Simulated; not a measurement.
# The GaAs/InP superlattice along [001]: levels across the interface, part 3 of 4

Wanted: how the levels line up in the GaAs/InP superlattice along [001]. Spin–orbit coupling is left out of the bands unless a step names it.

DFT, LDA, plane-wave PAW, default files, scalar-relativistic.

So far: Set-up; Relaxation; Layer-resolved bands, DOS and potential.

### Step 3. Layer-resolved bands, DOS and potential (continued)

Shapes are the site's partial DOS without matrix elements, which overweights lines from ligand s bands. Table of intensity by emission energy less the core level's binding energy, zero at the valence-band maximum; read off at these points; 7 of 15 lines; values in % of the unpolarised maximum:

```
emission energy less the core level's binding energy (eV)  Ga K-beta valence  Ga K-beta valence, E along x  Ga K-beta valence, E along y  Ga K-beta valence, E along z  Ga L3-N1  As K-beta valence  As K-beta valence, E along x
                                                    -16.0               3.76                          3.86                          3.88                          3.53      1.52               2.48                          2.52
                                                    -15.0               5.52                          5.69                          5.69                          5.17      2.51               3.38                          3.40
                                                    -14.0               7.78                          8.08                          8.02                          7.25      4.00               3.68                          3.68
                                                    -13.0               13.0                          13.6                          13.4                          12.1      9.51               4.05                          4.10
                                                    -12.0               24.5                          25.8                          25.1                          22.7      23.2               5.17                          5.30
                                                    -11.0               37.0                          38.5                          38.0                          34.4      28.6               6.54                          6.72
                                                    -10.8               37.9                          39.2                          39.2                          35.2      27.1               6.77                          6.97
                                                    -10.7               38.0                          39.1                          39.5                          35.3      26.1               6.89                          7.09
                                                    -10.6               37.8                          38.8                          39.5                          35.2      24.9               7.01                          7.21
                                                    -10.0               32.5                          32.0                          35.2                          30.3      16.5               7.78                          8.02
                                                     -9.0               19.5                          18.6                          21.6                          18.3      10.0               10.3                          10.7
                                                     -8.0               15.3                          14.9                          16.3                          14.7      15.4               16.8                          17.7
                                                     -7.0               19.5                          19.2                          20.1                          19.1      57.8               31.0                          32.9
                                                     -6.0               27.2                          27.3                          28.0                          26.2      86.1               43.4                          44.1
                                                     -5.0               35.0                          35.3                          36.5                          33.3      39.5               46.8                          46.6
                                                     -4.0               61.7                          61.9                          63.7                          59.4      23.0               63.1                          63.6
                                                     -3.0               94.3                          95.5                          96.7                          90.8      19.1               89.2                          89.9
                                                     -2.5               99.9                           101                           101                          97.0      16.4               97.7                          97.8
                                                     -2.4               99.9                           101                           101                          97.3      15.8               98.7                          98.5
                                                     -2.0               96.1                          97.5                          96.0                          94.7      13.0               99.8                          98.6
                                                     -1.0               64.9                          65.5                          62.5                          66.6      6.31               80.5                          76.2
                                                      0.0               30.5                          30.8                          29.0                          31.6      2.54               44.8                          41.0
                                                      1.0               14.6                          14.7                          14.1                          14.9      1.49               21.8                          20.2
```

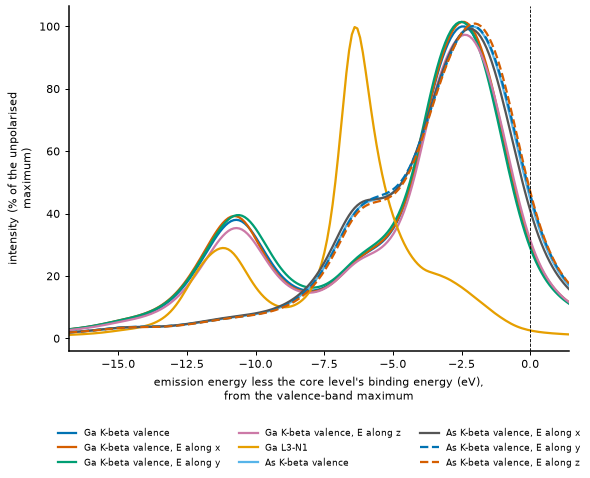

Intensity against emission energy less the core level's binding energy.

Sums over each group's atoms; left-over states aren't shared out by site. Site centres, by row:

```
      group  element  shell  occupied states  centre of occupied part (eV)  centre up to the window's top (eV)
GaAs middle       As     4s            1.476                        -10.24                              -7.979
GaAs middle       As     4p            3.517                        -3.235                               -2.09
GaAs middle       Ga     4s            1.141                        -6.923                              -3.767
GaAs middle       Ga     4p            1.837                        -4.647                              -1.748
GaAs middle       Ga     3d            9.987                        -14.79                              -14.78
 InP middle        P     3s            1.394                        -9.526                              -6.931
 InP middle        P     3p            3.809                         -3.14                              -2.014
 InP middle       In     5s             1.04                        -6.522                              -2.956
 InP middle       In     5p            1.737                        -4.905                              -1.563
 InP middle       In     4d            9.976                        -14.22                              -14.21
other atoms       Ga     4s            3.404                        -7.006                              -3.831
other atoms       Ga     4p            5.524                        -4.751                              -1.783
other atoms       Ga     3d            29.96                        -14.82                              -14.81
other atoms       As     4s            4.444                         -10.2                              -7.964
other atoms       As     4p            10.66                        -3.177                              -2.045
other atoms       In     5s            3.142                        -6.437                              -2.914
other atoms       In     5p            5.192                        -4.815                               -1.53
other atoms       In     4d            29.93                        -14.21                              -14.19
other atoms        P     3s            4.164                        -9.553                              -6.956
other atoms        P     3p            11.32                        -3.188                              -2.054
```

Shapes are the site's partial DOS without matrix elements, which overweights lines from ligand s bands. Emission peaks, by row:

```
                        line  energy (eV)  height (%)
           Ga K-beta valence       -10.72       37.99
           Ga K-beta valence       -2.469         100
Ga K-beta valence, E along x       -10.77       39.21
Ga K-beta valence, E along x       -2.419       101.5
Ga K-beta valence, E along y       -10.62       39.53
Ga K-beta valence, E along y       -2.519       101.4
Ga K-beta valence, E along z       -10.72       35.35
Ga K-beta valence, E along z       -2.369       97.31
                    Ga L3-N1       -11.17       28.97
                    Ga L3-N1       -6.369         100
           As K-beta valence       -2.119         100
As K-beta valence, E along x       -2.219       99.23
As K-beta valence, E along y       -2.119       100.1
As K-beta valence, E along z       -2.019       100.9
                    As L3-N1       -10.77         100
                    As L3-N1       -5.869       13.99
                    P K-beta       -5.769       42.77
                    P K-beta       -2.119         100
         P K-beta, E along x       -5.769       44.64
         P K-beta, E along x       -1.869       101.2
         P K-beta, E along y       -5.819       40.59
         P K-beta, E along y       -2.169       99.16
         P K-beta, E along z       -5.819       43.19
         P K-beta, E along z       -2.169       100.8
                      P L2,3       -14.57       12.47
                      P L2,3       -9.819         100
                      P L2,3       -5.519       11.46
                      P L2,3       -2.669        6.79
```

The broadened DOS, unweighted empty DOS by E, zero at the valence-band maximum; read off at these points:

```
E (eV)  broadened DOS, unweighted empty DOS (states/eV/cell)
  -0.5                                                2.0e-5
   0.0                                               0.00555
   0.5                                                0.0419
   1.0                                                 0.800
   1.5                                                  3.73
   2.0                                                  9.06
   2.5                                                  12.2
   3.0                                                  8.91
   3.5                                                  7.35
```

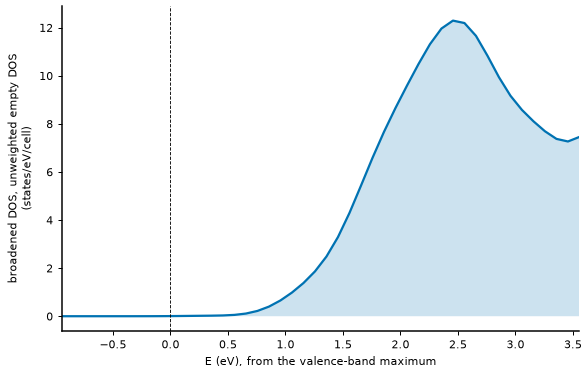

Broadened DOS, unweighted empty DOS, plotted against E.

Recipe: projected DOS times atomic cross section and asymmetry factor (unpolarised light, 90° from the beam), occupied states only, Fermi edge at 77 K, a Lorentzian width of 0.2 eV growing by 0.05 eV per eV of binding energy, and a resolution of 0.45 eV. Curves are cut 10 eV under the photon energy, above any shell that the free atom's threshold puts out of reach, or at the lower edge of the window: 11.2 eV at 21.2 eV, 16.8 eV at 100 eV, 16.8 eV at 900 eV, 16.8 eV at 1486.7 eV and 16.8 eV at 8047.8 eV. Matrix elements of the solid and inelastic losses aren't modelled, nor non-dipole terms, which matter above 3 keV.

How the area divides among the shells (%):

```
shell  21.2 eV  100 eV  900 eV  1486.7 eV  8047.8 eV
Ga 4s      0.1     0.5     0.9        1.4        7.6
Ga 4p      8.4     0.2     0.6        0.8        1.2
Ga 3d      0.0    74.5    37.1       26.7        6.5
As 4s      0.1     1.0     1.8        2.9       16.4
As 4p     61.8     0.7     2.8        3.8        6.5
In 5s      0.1     0.3     0.7        1.1        8.1
In 5p      8.5     0.1     0.5        0.9        3.1
In 4d      0.0    16.4    52.5       59.1       43.8
 P 3s      1.3     1.7     1.7        2.3        6.0
 P 3p     19.7     4.4     1.3        1.1        0.5
```

Regions along c: GaAs middle from 2.7 to 6.8 Å, InP middle from 14.0 to 18.2 Å.

The largest force component on a free atom is 0.005 eV/Å, so the atoms are at rest for these settings too.

### Step 4. An end member: GaAs

System of this step: GaAs. The structure is tetragonal, space group I-4m2 (No. 119). Conventional cell: a = 4.071 Å, b = 4.071 Å, c = 5.540 Å, α = 90.00°, β = 90.00°, γ = 90.00°. Nearest to Ga lie 4 As at 2.46 Å. Nearest to As lie 4 Ga at 2.46 Å. Farther neighbours are not listed.

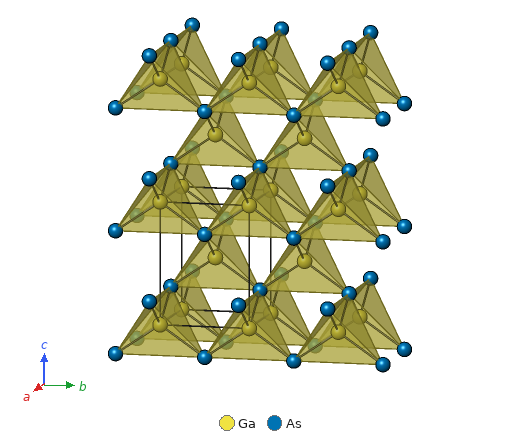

The cell of this step (gallium yellow, arsenic blue). 1×2×2 cells are drawn. Some periodic images of atoms are drawn too.

The pure end member fixes one end of the scale.

File input.yaml:

```yaml
crystal:
  lattice:
    - [4.0710612267, 0.0, 0.0]
    - [0.0, 4.0710612267, 0.0]
    - [0.0, 0.0, 5.539685]
  atoms:
    - { symbol: Ga, position: [0.0, 0.0, 0.0] }
    - { symbol: As, position: [0.5, 0.0, 0.25] }
    - { symbol: Ga, position: [0.5, 0.5, 0.5] }
    - { symbol: As, position: [0.0, 0.5, 0.75] }
kpoints:
  mp_grid: { grid: [8, 8, 6] }
scf:
  occupations: { method: fermi_dirac, width: 0.02 }
  n_extra_bands: 8
hamiltonian:
  xc: lda
  pseudopotentials: { kind: paw }
output:
  forces: true
  stress: true
  write_potential: true
  volumetric_format: []
  dos:
    projected: true
    de: 0.05
    e_range: [-30, 12]
    nscf_kmesh: { grid: [12, 12, 8] }
```

Started as:

```console
dft run input.yaml --threads 4 --pin off --max-ram 10240MiB --backend cpu --events-out ev --progress --plain --runs-dir out
```

Numbers of over 12 decimals in the logs are rounded to 6 here.

Output:

```text
[...]
Crystal: 4 atoms, lattice volume = 91.812 Å³
Basis set: ecut = 420 eV, 1819 PW (Γ)
Bands: 36, of which v1, the nominal top of the filled ones, is band 28 counted from 1 (27 counted from 0)
Symmetry: 16 space group operations
[...]
k-points: 60 of 384 (time reversal used)
[...]
SCF iter   1: F=—  HF=-16962.546135 eV  |F-HF|=—  |Δ(HF+E_count)|=         —  Δρ=5.24e-3  dr2=1.72e-2  ethr=1.77e-3  ⟨swp⟩=6.2  Hψ=7882  notcnv=0  defer=1
[...]
SCF iter   8: F=-16962.539392 eV  HF=-16962.539392 eV  |F-HF|=3.94e-9  |Δ(HF+E_count)|=   5.11e-7  Δρ=3.79e-6  dr2=1.31e-8  ethr=1.79e-10  ⟨swp⟩=12.4  Hψ=18057  notcnv=0
SCF 1 converged in 8 iterations: F = -16962.539392 eV  dr2 = 1.31e-8
[...]
SCF converged after 8 iterations
Free energy (F): -16962.539392 eV
[...]
Internal energy: -16962.539255 eV  (E = F + TS)
E sigma→0 (E₀):  -16962.539323 eV
Entropy (-TS):   -0.000138 eV (-0.034 meV/atom)
Fermi energy:    7.801091 eV
[...]
--- Stress (GPa, compression-positive) ---
       -3.613557       0.000000      -0.000000
        0.000000      -3.613557      -0.000000
       -0.000000       0.000000      -1.429515
  P = ⅓ Tr σ = -2.8855 GPa (-28.855 kbar)
--- Band table (eV; the first three rows and the last of 60) ---
  k-point 0: bands = [... 24 lower, 4.8645, 7.5866, 7.5866, 7.7906, 7.8116, 8.8894, 8.9857, 11.2769, ... 4 higher]
  k-point 1: bands = [... 24 lower, 4.9823, 6.3454, 7.2532, 7.2532, 8.7727, 9.2234, 9.4165, 10.8867, ... 4 higher]
  k-point 2: bands = [... 24 lower, 5.3280, 5.3280, 6.5658, 6.5658, 8.9205, 9.8998, 10.1452, 10.6444, ... 4 higher]
  k-point 59: bands = [... 24 lower, 4.1783, 4.1783, 4.3597, 4.3597, 12.3849, 12.3849, 12.5190, 12.5190, ... 4 higher]
```

Wall time 7.6 s (4 threads of Intel Xeon Platinum 8488C (Sapphire Rapids), shared host); peak memory 0.6 GiB; 29 s of CPU time.

This step gave:

```
free energy                                    : -16962.5394 eV
energy at zero smearing                        : -16962.5393 eV
Fermi energy                                   : 7.801 eV
symmetry operations                            : 16
pressure                                       : -2.886 GPa
zero of energy                                 : Fermi level
share of occupied states in no projected shell : 0.002 of the occupied states in the window
DOS at the Fermi level                         : 0.0012 states/eV/cell
```

Simulated valence spectra by photon energy, shown to 13 eV, since a deeper line would dwarf them at some energies; the 100 % can be that line's tail at the edge; this run's widths, added to any smearing of the DOS itself: Gaussian 0.35 eV, Lorentzian 0.2 eV plus 0.08 an eV of depth. Table of intensity by binding energy, zero at the Fermi level; values in % of the maximum within 13 eV:

```
binding energy (eV)  21.2 eV  100 eV  150 eV  1486.7 eV  9251.7 eV
                  0     7.98    2.69    2.74       7.92       3.60
                  2     98.5    10.4    11.0       75.7       38.7
                  4     39.3    7.75    7.86       39.3       25.6
                  6     31.5    11.6    11.2       53.3       50.9
                  8     4.14    10.5    10.4       17.0       10.9
                 10     3.22    23.8    23.3       47.4       44.5
                 12        -    54.8    54.2       80.4       55.9
```

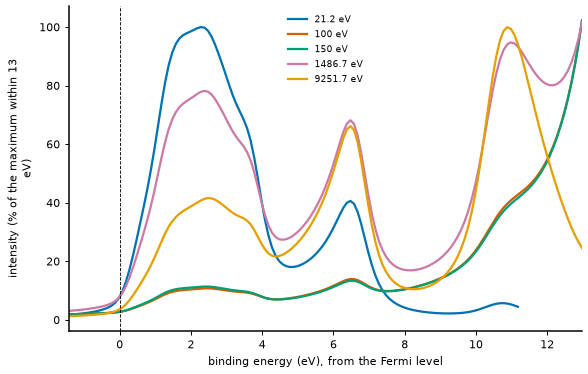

Intensity against binding energy.

From the Fermi level. Table of planar mean, electrostatic potential by z:

```
z (Å)  planar mean, electrostatic potential (eV)
 0.00                                      -2.25
 0.28                                      -2.22
 0.69                                      -2.45
 0.97                                      -1.48
 1.25                                     -0.397
 1.52                                     -0.397
 1.94                                      -2.09
 2.22                                      -2.44
 2.49                                      -2.22
 2.91                                      -2.24
 3.19                                      -2.28
 3.46                                      -2.45
 3.88                                     -0.866
 4.15                                     -0.216
 4.43                                     -0.866
 4.71                                      -2.09
 5.12                                      -2.28
 5.40                                      -2.24
```

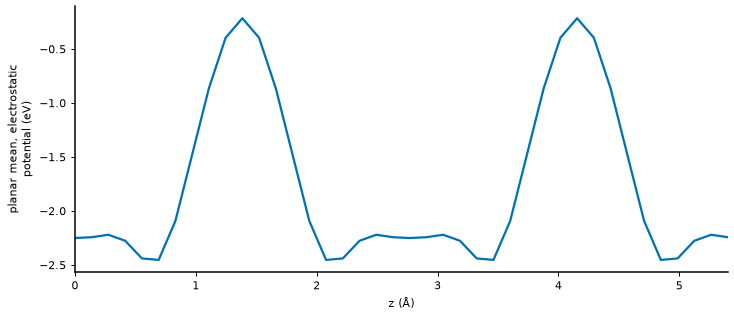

Planar mean, electrostatic potential, plotted against z.

The spectra weight each projected shell by its atomic cross section (Dirac–Hartree–Slater) and angular factor, for unpolarised light with the analyser at 60° from the beam. Broadening, on top of any smearing of the DOS itself: a Gaussian of 0.35 eV and a Lorentzian of 0.2 eV plus 0.08 times the binding energy (full widths), Fermi edge at 300 K. Curves are cut 10 eV under the photon energy, above any shell that the free atom's threshold puts out of reach, or at the lower edge of the window: 11.2 eV at 21.2 eV, 16.6 eV at 100 eV, 16.6 eV at 150 eV, 16.6 eV at 1486.7 eV and 16.6 eV at 9251.7 eV. Dipole terms alone, which is rough above 3 keV; no background, satellites or final-state effects.

Share of each shell in the spectrum's area (%), by photon energy:

```
shell  21.2 eV  100 eV  150 eV  1486.7 eV  9251.7 eV
Ga 4s      0.2     0.6     0.5        3.7       20.2
Ga 4p     11.8     0.2     0.2        2.1        3.2
Ga 3d      0.0    97.2    97.3       76.7       16.1
As 4s      0.1     1.1     0.9        7.5       43.3
As 4p     87.9     0.9     1.0       10.0       17.1
```

Cross sections used, in Mb an electron:

```
shell  21.2 eV  100 eV  150 eV  1486.7 eV  9251.7 eV
Ga 4s   0.0091   0.038   0.022     5.8e-4     1.2e-5
Ga 4p     0.35  0.0097  0.0076     2.1e-4     1.3e-6
Ga 3d        -    0.81    0.57     0.0015     1.2e-6
As 4s   0.0061   0.057   0.034     9.1e-4     2.0e-5
As 4p      1.3   0.021   0.017     5.2e-4     3.5e-6
```

The DOS rests on a finite mesh, so a small value at the Fermi level is uncertain. At the Fermi level the DOS is 0.00 states/eV a cell, a small value.

(Part 3 of 4 ends here.)

[Logs are printed without paths, hosts, clocks, repeated set-up lines and the standing remarks that a program may print on its own settings, such as how far it seeks lower states.]

[Hosts, paths, dates, database ids (printed as entryN), source tags and the programs' standing remarks are cut or masked in the printed files.]

[Maps of the electrostatic potential energy from the program leave out the sawtooth potential of an applied field or a dipole correction, so their vacuum need not be flat; work functions include it.]
